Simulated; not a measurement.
InSe: single-point calculation

- system: InSe (R3m, 4 atoms in the cell)
- method: DFT, PBEsol, plane waves, PAW, no spin polarisation

The structure derives from an entry of the Crystallography Open Database. Some settings of this run were made unusual or wrong on purpose. The geometry comes from this level: r2scan-rvv10. Figures and captions count atoms from 1; the log counts them from 0 in places.

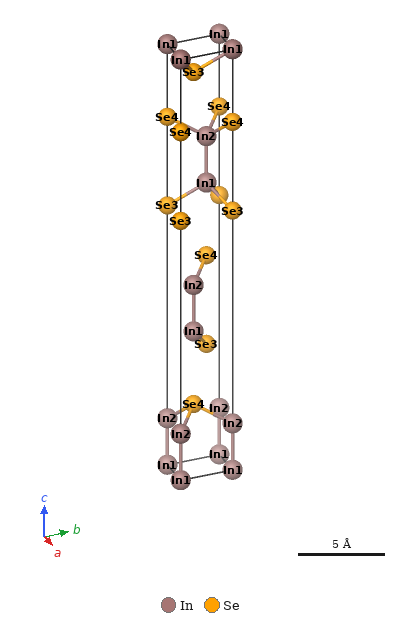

**Figure 1.** The structure (ball-and-stick view of the cell 3 times as large as that of the calculation, set on its symmetry axes, seen slightly off an axis; atoms are numbered from 1 in the order of the input). An atom can appear more than once, as a periodic image.

Input file:
```yaml
crystal:
  lattice:
    - [2.0105578949, 1.1607961418, 8.4106659994]
    - [-2.0105578949, 1.1607961418, 8.4106659994]
    - [0.0, -2.3215922836, 8.4106659994]
  atoms:
    - { symbol: In, position: [0.0004771579, 0.0004771579, 0.0004771579] }
    - { symbol: In, position: [0.1108703957, 0.1108703957, 0.1108703957] }
    - { symbol: Se, position: [0.6169580853, 0.6169580853, 0.6169580853] }
    - { symbol: Se, position: [0.8276943611, 0.8276943611, 0.8276943611] }
kpoints:
  mp_grid: { grid: [6, 6, 6] }
hamiltonian:
  xc: pbesol
scf:
  occupations: { method: fixed }
  n_extra_bands: 5
  max_iter: 89
output:
  forces: true
  stress: true
  eigenvalues: true
basis:
  ecutwfc: 80
```

Command:
```bash
dft run input.yaml --threads 4 --pin off --max-ram 3686MiB --backend cpu --events-out ev --progress --plain --runs-dir out
```

What the program printed:
```
Warning: basis.ecutwfc = 80 eV is below the records' recommended 420 eV, and the density's cutoff is lower with it unless basis.ecutrho_ratio is high enough to keep the records' density cutoff: compare with a run at a higher cutoff
basis.fft_grid_basis auto: the FFT boxes are laid along the combinations [[1, 0, -1], [0, 1, -1], [0, 0, 1]] of the cell's own vectors, 4.021, 4.021 and 8.725 Å long. The dense box has 15×15×27 points. Along the cell's own vectors, as sized, it would have 27×27×27, 3.24 times as many. Of the 6 symmetry operations that the crystal satisfies within crystal.symmetry.tolerance (time reversal apart; of a slab, those that keep its plane) the dense box along the cell's own vectors carries 6, and the one as laid loses 4 of those. basis.fft_grid_basis: typed keeps the cell's own vectors: state it where this run's energies or levels are differenced outside the engine with another run's, or held beside a run that keeps those vectors.
scf.n_extra_bands = 5 over 29 filled bands (N_el = 58.0): the run solves 34 bands
Engine: dft, aarch64-unknown-linux-gnu
Pseudopotentials: kind: paw
Pseudopotential: In, paw, valence charge 13, recommended cutoff 420 eV (normal), In.paw
Pseudopotential: Se, paw, valence charge 16, recommended cutoff 420 eV (normal), Se.paw
Functional definition: PBEsol
  exchange = pbesol_x
  correlation = pbesol_c
Crystal: 4 atoms, lattice volume = 117.775 Å³
Basis set: ecut = 80 eV, 181 PW (Γ), FFT grids on a1−a3, a2−a3, a3, exchange–correlation on 30×30×54 points (8 copies of the dense FFT grid, shifted against one another)
Bands: 34, of which v1, the nominal top of the filled ones, is band 29 counted from 1 (28 counted from 0)
Symmetry: 6 space group operations
Space group: R3m (ITA 160), of the structure as read, at distance tolerance 4.9e-5 Å
k-points: 32 of 216 (time reversal used)
Non-local potential: In, projectors of the file, l = 0: 2, l = 1: 2, l = 2: 2, l = 3: 2
Non-local potential: Se, projectors of the file, l = 0: 2, l = 1: 2, l = 2: 3, l = 3: 1
PAW form: soft (Blöchl's): semilocal exchange-correlation on the pseudo side does not see the compensation charge
PAW frozen core: In, regenerated for the run's functional, and the local potential with it (the file was generated under x = pbe(κ = 0.804, μ = 0.2195149727645171), c = pbe(β = 0.06672455060314922))
PAW frozen core: Se, regenerated for the run's functional, and the local potential with it (the file was generated under x = pbe(κ = 0.804, μ = 0.2195149727645171), c = pbe(β = 0.06672455060314922))
PAW one-centre angular grid: In, 590 points (default); XC on 64 Gauss nodes
PAW one-centre angular grid: Se, 590 points (default); XC on 64 Gauss nodes
Initial density: superposition of atomic densities (neutral atoms: chi_scale 0, normalization atom), corrected by the library's trained network
Initial wavefunctions: pseudopotential atomic-orbital guess
Functional: x = pbesol(κ = 0.804, μ = 0.12345679012345678), c = pbesol(β = 0.046)
SCF iter   1: F=—  HF=-21159.509281 eV  |F-HF|=—  |Δ(HF+E_count)|=         —  Δρ=9.22e-1  dr2=9.73e2  ethr=1.77e-3  ⟨swp⟩=4.9  Hψ=4415  notcnv=0  defer=81
preconditioner: auto → Resta (q_TF=auto, 2.424 Å⁻¹)  ε∞=7.9  [insulator: Δε(μ)=0.029 eV  Ē_g=8.035 eV  n_scr=30 (ndim 8)  ℏωp=21.1 eV  f_vac=0.257  ε∞_Penn≈7.9  vacuum switching on, ρ_ref=4.7e-3 e/Å³]
SCF iter   2: F=—  HF=-20700.382757 eV  |F-HF|=—  |Δ(HF+E_count)|=    4.59e2  Δρ=5.13e-1  dr2=2.49e2  ethr=1.77e-3  ⟨swp⟩=4.0  Hψ=3264  notcnv=0  defer=94
SCF iter   3: F=—  HF=-20529.015039 eV  |F-HF|=—  |Δ(HF+E_count)|=    1.71e2  Δρ=4.61e-2  dr2=3.04e0  ethr=1.77e-3  ⟨swp⟩=7.6  Hψ=4536  notcnv=0  defer=94
SCF iter   4: F=—  HF=-20529.964149 eV  |F-HF|=—  |Δ(HF+E_count)|=   9.49e-1  Δρ=1.59e-2  dr2=4.84e-1  ethr=1.77e-3  ⟨swp⟩=3.7  Hψ=2128  notcnv=0  defer=90
SCF iter   5: F=—  HF=-20530.198263 eV  |F-HF|=—  |Δ(HF+E_count)|=   2.34e-1  Δρ=1.80e-2  dr2=1.97e0  ethr=8.35e-4  ⟨swp⟩=4.1  Hψ=1991  notcnv=0  defer=95  recentre
SCF iter   6: F=—  HF=-20530.122839 eV  |F-HF|=—  |Δ(HF+E_count)|=   7.54e-2  Δρ=7.68e-3  dr2=2.66e-1  ethr=8.35e-4  ⟨swp⟩=3.9  Hψ=1785  notcnv=0  defer=97
SCF iter   7: F=—  HF=-20530.124880 eV  |F-HF|=—  |Δ(HF+E_count)|=   2.04e-3  Δρ=2.36e-3  dr2=2.15e-2  ethr=4.59e-4  ⟨swp⟩=2.3  Hψ=1323  notcnv=0  defer=90
SCF iter   8: F=—  HF=-20530.126115 eV  |F-HF|=—  |Δ(HF+E_count)|=   1.23e-3  Δρ=1.09e-3  dr2=1.83e-3  ethr=3.70e-5  ⟨swp⟩=3.0  Hψ=1666  notcnv=0  defer=95
SCF iter   9: F=—  HF=-20530.127431 eV  |F-HF|=—  |Δ(HF+E_count)|=   1.32e-3  Δρ=2.35e-4  dr2=5.18e-5  ethr=3.16e-6  ⟨swp⟩=2.5  Hψ=1725  notcnv=0  defer=95
SCF iter  10: F=—  HF=-20530.116219 eV  |F-HF|=—  |Δ(HF+E_count)|=   1.12e-2  Δρ=9.11e-5  dr2=1.51e-5  ethr=8.93e-8  ⟨swp⟩=3.1  Hψ=2107  notcnv=0  defer=94
SCF iter  11: F=—  HF=-20530.116219 eV  |F-HF|=—  |Δ(HF+E_count)|=   1.42e-8  Δρ=3.39e-5  dr2=1.68e-6  ethr=2.60e-8  ⟨swp⟩=2.4  Hψ=1486  notcnv=0  defer=94
SCF iter  12: F=—  HF=-20530.116219 eV  |F-HF|=—  |Δ(HF+E_count)|=   1.86e-7  Δρ=1.26e-5  dr2=3.22e-7  ethr=2.89e-9  ⟨swp⟩=2.6  Hψ=1470  notcnv=0  defer=94
SCF iter  13: F=-20530.116219 eV  HF=-20530.116219 eV  |F-HF|=3.49e-9  |Δ(HF+E_count)|=   1.02e-8  Δρ=2.77e-6  dr2=2.00e-8  ethr=1.00e-12  ⟨swp⟩=4.0  Hψ=7802  notcnv=0
WARN: a fill by count may have filled part of one level: at k-index 26 the highest filled band, 5.810870 eV, and the lowest empty band, 5.810870 eV, stand 5.329e-15 eV apart, within the solve's uncertainty, 3.162e-4 eV. If they are one level, whatever splits it, however little, can move the result. A smearing (`scf.occupations.method` with a `width`) well over the split that the run's distortions make, where the deck can take one, can fill the level evenly. On an open shell (a free atom, a radical) an even fill, a smearing's or one that the run's symmetry operations hold, can lie tenths of an eV above a state that splits the level, and an energy difference taken against it is then off by as much. To look for that state on an open shell, re-run with `crystal.symmetry.detect: false`, without `crystal.symmetry.time_reversal: true` (on a non-collinear deck from a starting moment too), where the deck allows it, and compare the energies; that run can end on one of several states, or fail to converge. If the gap is true, a tighter SCF threshold (`scf.convergence.dr2_threshold`, or `saddle.dr2_threshold`, `phonons.dr2_threshold` by `fd` or `hamiltonian.hubbard.lr.dr2_threshold` where that key governs the SCF) lowers that uncertainty; where it stays it is the eigensolver's: a larger `scf.n_extra_bands` or, on support functions, `scf.eigensolver.kind: davidson` lowers it. See `scf.occupations.method`, Limitations, in the input reference
SCF 1 converged in 13 iterations: F = -20530.116219 eV  dr2 = 2.00e-8
  greatest PAW one-centre occupation: 1.321 electrons in one spin orbital (limit 2), on the In atom at site 0 (counted from 0), in its partial waves of l = 0
```

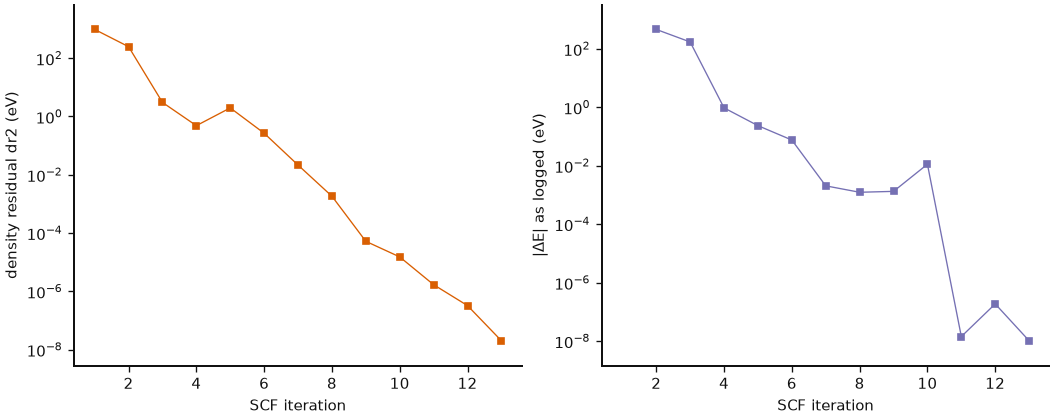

**Figure 2.** Convergence of the self-consistent field: density residual dr2 and size of the energy change against the SCF iteration. The residual comes down, with one marked jump up, by a factor of about 4, at step 5.

```
SCF converged after 13 iterations
Free energy (F): -20530.116219 eV
Harris-Foulkes:  -20530.116219 eV  (|F-HF|=3.49e-9)
Internal energy: -20530.116219 eV  (E = F + TS)
E sigma→0 (E₀):  -20530.116219 eV
Fermi energy:    6.058583 eV
--- Per-component energies (eV) ---
  E_band       = -1387.680269
  E_kinetic    = 1294.006674
  E_local      = -5800.927353  (includes V_loc(G=0)·N_el)
  E_nonlocal   = -409.360384
  E_hartree    = 2271.538291
  E_xc         = -865.740092
  E_vxc        = -692.255040  (∫ρ·V_xc dr)
  E_paw        = -11648.995979  (= ΣΔE_a)
  E_vpaw       = -303.198547  (= ΣTr[D̂ρ^β])
  E_aug_tail   = -19.020058  (compensation charges beyond the density's cutoff)
  E_ewald      = -5354.106024
  E_core_change = 2.488706  (= ΣΔE_core)
  E_smearing   = -0.000000  (= −TS)
  E_closure    = -0.000000  (closes the sum)
  Σ components = -20530.116219   (vs F -20530.116219, Δ=0.00e0)
--- Forces (eV/Å), atoms counted from 1 ---
  atom   1  In    -0.00000000     0.00000000    12.41145361
  atom   2  In     0.00000000    -0.00000000   -15.28702389
  atom   3  Se     0.00000000     0.00000000    -0.60833851
  atom   4  Se    -0.00000000     0.00000000     3.47551566
  max |Σ_I F_I| component: 8.39e-3 eV/Å
--- Stress (GPa, compression-positive) ---
       36.051254      -0.000000       0.000000
       -0.000000      36.051254      -0.000000
        0.000000      -0.000000    -123.642711
  P = ⅓ Tr σ = -17.1801 GPa (-171.801 kbar)
--- Band table (eV; the first three rows and the last of 32) ---
  k-point 0: bands = ["-72.6152", "-72.6152", "-61.6572", "-61.6572", "-57.6009", "-55.0362", "-52.7788", "-52.7788", "-50.3521", "-50.3521", "-17.8429", "-17.7792", "-14.1738", "-13.2344", "-0.8600", "-0.8600", "0.7113", "0.8835", "0.8835", "1.6356", "1.6356", "1.8445", "2.6338", "3.3532", "3.3532", "4.2982", "4.3028", "4.3028", "5.5922", "5.5922", "6.4268", "6.4268", "6.4970", "7.1153"]
  k-point 1: bands = ["-72.6912", "-72.4840", "-71.5958", "-68.0018", "-62.6866", "-61.0075", "-59.0781", "-56.2173", "-55.4885", "-50.8693", "-17.8354", "-17.7782", "-14.2746", "-13.3284", "-1.8394", "-1.4745", "-0.2738", "-0.2614", "0.5177", "1.1740", "1.5711", "1.8128", "2.1584", "2.7638", "3.2357", "3.5060", "3.6651", "4.4991", "4.5220", "5.4660", "5.6451", "6.3514", "6.5425", "6.8784"]
  k-point 2: bands = ["-74.1618", "-73.3029", "-70.2285", "-69.5049", "-68.7395", "-66.7830", "-60.4209", "-59.1257", "-56.0363", "-54.7334", "-17.7261", "-17.6413", "-14.4668", "-13.6215", "-3.5895", "-2.7315", "-1.8678", "-0.5600", "0.0630", "0.3634", "0.6768", "0.8140", "1.1625", "1.4925", "2.0161", "3.5106", "3.7009", "3.8451", "4.7619", "4.8564", "5.7048", "6.2610", "6.5774", "6.7362"]
  k-point 31: bands = ["-61.7903", "-61.7903", "-51.9955", "-51.9955", "-51.9646", "-48.9120", "-48.7867", "-48.7867", "-44.4660", "-44.4660", "-17.7458", "-17.6575", "-14.1008", "-13.1958", "0.3462", "0.9217", "0.9217", "1.5411", "1.5411", "2.1838", "3.5347", "3.8842", "3.8842", "4.8018", "5.0132", "5.0132", "5.9902", "5.9902", "6.0586", "6.0586", "6.8792", "7.3710", "7.3710", "7.7202"]
```

What the run reported:

- outcome: converged
- space group (tolerance 0.01 Å): R3m (160)
- electrons treated: 58
- free energy: −20530.1162 eV
- Fermi energy: 6.059 eV
- band gap: none (metallic)
- pressure: −17.18 GPa
- largest force (length of the vector): 15.287 eV/Å
- hardware: 4 threads of Arm Neoverse V2, 112 GiB of memory available, shared host
- wall time: 1.1 s (CPU time 3.9 s)
- peak memory: 0.3 GiB

What went wrong:

Some settings of this run were drawn to be unusual or wrong. It converged; results that depend on the unusual settings are not reference values. Notes on the run: filled and empty bands overlap; the cutoff is below the recommended one.
